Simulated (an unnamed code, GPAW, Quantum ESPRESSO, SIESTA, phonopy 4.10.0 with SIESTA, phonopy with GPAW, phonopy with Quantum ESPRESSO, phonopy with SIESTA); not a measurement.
The vibrational modes at Γ computed for NiO, space group Fm-3m.

Computed with phonopy 4.10.0 with SIESTA 5.4.2: DFT PBE, numerical atomic orbitals (DZP), PseudoDojo norm-conserving pseudopotentials converted to PSML, collinear spin. Settings: grid guard on, DZP basis, cutoff 800 Ry, orbital energy shift 0.005 Ry, smearing width 0.1 eV, 18×18×18 k-mesh, own relaxed cell on, 1×1×1 supercell, displacement 0.02 Å, n displaced cells 2, starting moments 1.77 0.36 μB.

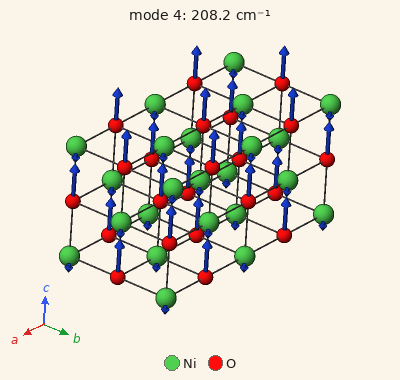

Displacement patterns of mode 4 at Γ; arrows are exaggerated. 2×1×1 conventional cells are drawn. Some periodic images of atoms are drawn too.

Q: Read off the main features.

2 atoms give 6 modes, of which three are translations at zero and 3 are optical. In the optical mode the centre of mass rests, so O takes the share M(Ni)/(M(O) + M(Ni)) = 79 % of the kinetic energy. The highest mode in this list at Γ, 208.2 cm⁻¹, is mostly motion of O (79 % of the kinetic energy).

The run (SIESTA, forces on displaced supercells, PBE, spin-polarised, NiO, 2 atoms, k-mesh 18×18×18, basis DZP, supercell 1×1×1) took 2.7 min on 4 threads of Arm Neoverse V1, shared host.

[Hosts, paths, dates, database ids (printed as entryN), source tags and the programs' standing remarks are cut or masked in the printed files.]

[This study's Quantum ESPRESSO runs used version 7.5.]
